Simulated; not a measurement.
## SrBi₂O₆: an electron-density study

Space group P-31m.

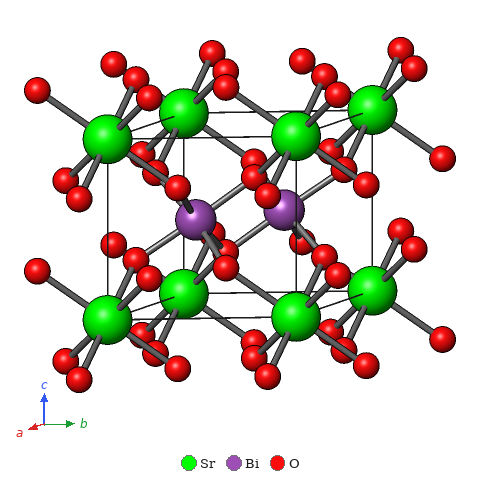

The conventional cell.

Input file:

```
crystal:
  lattice:
    - [5.5406, 0.0, 0.0]
    - [-2.7703, 4.7983003522, 0.0]
    - [0.0, 0.0, 5.34]
  atoms:
    - { symbol: Sr, position: [0.0, 0.0, 0.0] }
    - { symbol: Bi, position: [0.3333333333, 0.6666666667, 0.5] }
    - { symbol: Bi, position: [0.6666666667, 0.3333333333, 0.5] }
    - { symbol: O, position: [0.6278, 0.0, 0.2764] }
    - { symbol: O, position: [0.0, 0.6278, 0.2764] }
    - { symbol: O, position: [0.3722, 0.3722, 0.2764] }
    - { symbol: O, position: [0.0, 0.3722, 0.7236] }
    - { symbol: O, position: [0.3722, 0.0, 0.7236] }
    - { symbol: O, position: [0.6278, 0.6278, 0.7236] }
basis:
  ecutwfc: 500
  fft_grid_basis: typed
kpoints:
  mp_grid: { grid: [6, 6, 6] }
hamiltonian:
  xc: pbesol
scf:
  occupations: { method: gaussian, width: 0.05 }
output:
  forces: true
  stress: true
  eigenvalues: true
  bader: true
  write_density: true
  volumetric_format: npy
  elf: true
```

Run with:

```sh
dft run input.yaml --threads 2 --pin off --max-ram 4096MiB --backend cpu --events-out ev --progress --plain --runs-dir out
```

The picture shows the conventional cell (a = 5.54 Å, b = 5.54 Å, c = 5.34 Å, α = 90.00°, β = 90.00°, γ = 120.00°).

Computed with DFT PBEsol, scalar-relativistic, plane waves, PAW.

Core electrons are frozen (PAW), so the maps are meaningful between the atoms, not at the nuclei.

### 1. Bonding charge

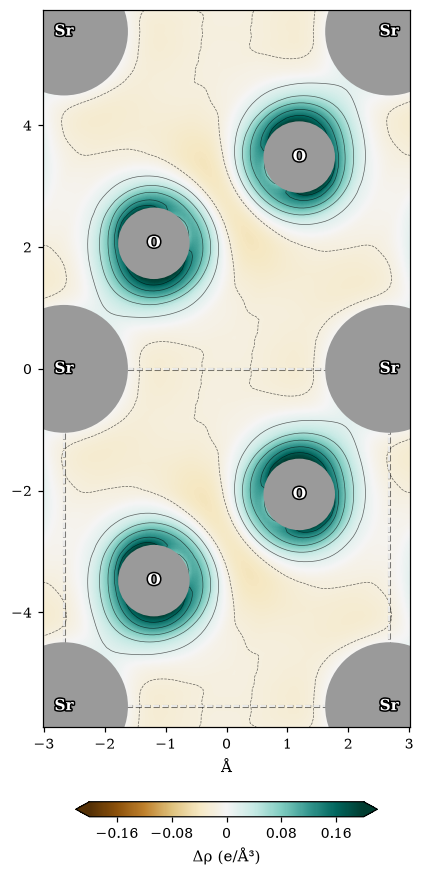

Density of the crystal less the sum of free-atom densities: a map on the (11̄0) plane of the conventional cell, with grey discs over the atomic cores. Cores are masked to 1.0 Å (Sr), 0.9 Å (Bi) and 0.6 Å (O).

> What does the deformation density say about the bonding?

Bi–O (2.12 Å): Δρ is +0.03 e/Å³ at the midpoint (close to a masked core, so read it with care) (this contact isn't in the plane drawn). O–Sr (2.54 Å): Δρ is +0.02 e/Å³ at the midpoint (close to a masked core, so read it with care). Bi–Bi (3.20 Å): Δρ is −0.04 e/Å³ at the midpoint (this contact isn't in the plane drawn). Over the whole cell, outside the masked cores, the largest gain lies at the edge of the masked core of O, and the largest loss, 0.12 e/Å³, lies 1.1 Å from a bismuth nucleus and 1.8 Å from an oxygen one. In all about 0.30 e an atom is rearranged against the free atoms. Bader charges: Sr +1.67, Bi +2.42 and O −1.08 e.

### 2. States by energy

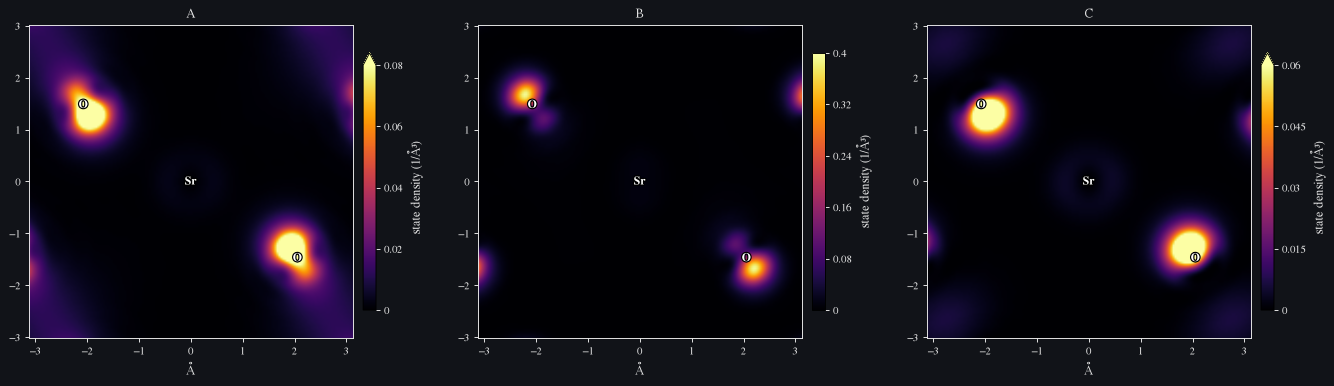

SrBi₂O₆: densities of the states in three energy windows, on the (010) plane of the conventional cell.

> Match the panels to the energy ranges (zero at the valence-band maximum): −9.6 to −6.6 eV, −4.4 to −2.9 eV and +1.4 to +2.0 eV.

Panel A: −4.4 to −2.9 eV, the lower third of the upper valence band, mainly O 2p (75 %) and Bi 6p (20 %).
Panel B: +1.4 to +2.0 eV, the bottom of the conduction band, mainly O 2p (55 %), Bi 6s (20 %) and Sr 5s (10 %).
Panel C: −9.6 to −6.6 eV, a separate group of bands, mainly Bi 6s (50 %), O 2p (30 %) and O 2s (20 %).
The characters are Löwdin shares on a minimal set of atomic orbitals.

### 3. Taking out a sublattice

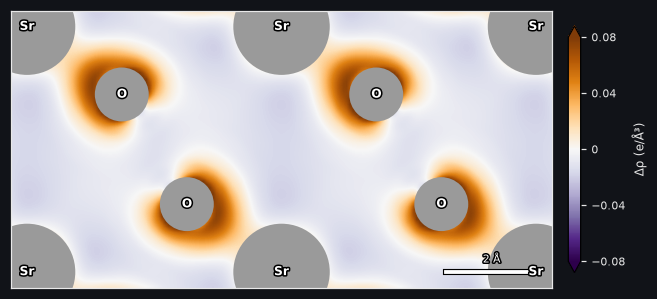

*Density of the crystal less the densities of its Sr sublattice and of the rest (Bi and O), each computed alone with the atoms in place (the rest with spin, the Sr sublattice without): a map on the (100) plane of the conventional cell, with grey discs over the atomic cores. Cores are masked to 1.0 Å (Sr), 0.9 Å (Bi) and 0.6 Å (O).*

> Which way does charge flow, and where does it go?

Over the whole cell, outside the masked cores, the largest gain lies at the edge of the masked core of O, and the largest loss, 0.019 e/Å³, lies 1.6 Å from a strontium nucleus and 2.1 Å from an oxygen one.
- About 0.8 e is rearranged for each Sr atom.
- By Bader's partition Sr carries +1.67 e, so it gives electrons to the rest.

> What is E(crystal) − E(Sr sublattice) − E(rest) for each Sr atom?

E(crystal) − E(Sr sublattice) − E(rest) is −12.8 eV for each Sr atom (negative: bound). The references are the frozen sublattices, not the elements, so this isn't a formation energy. A moment in a sublattice run without spin would make it less negative.

Cost: 4 timed runs behind this took 3 to 65 s of wall time each, on 2 threads of Intel Xeon Platinum 8259CL (Skylake/Cascade Lake). The hosts were shared, and the program was a development build.
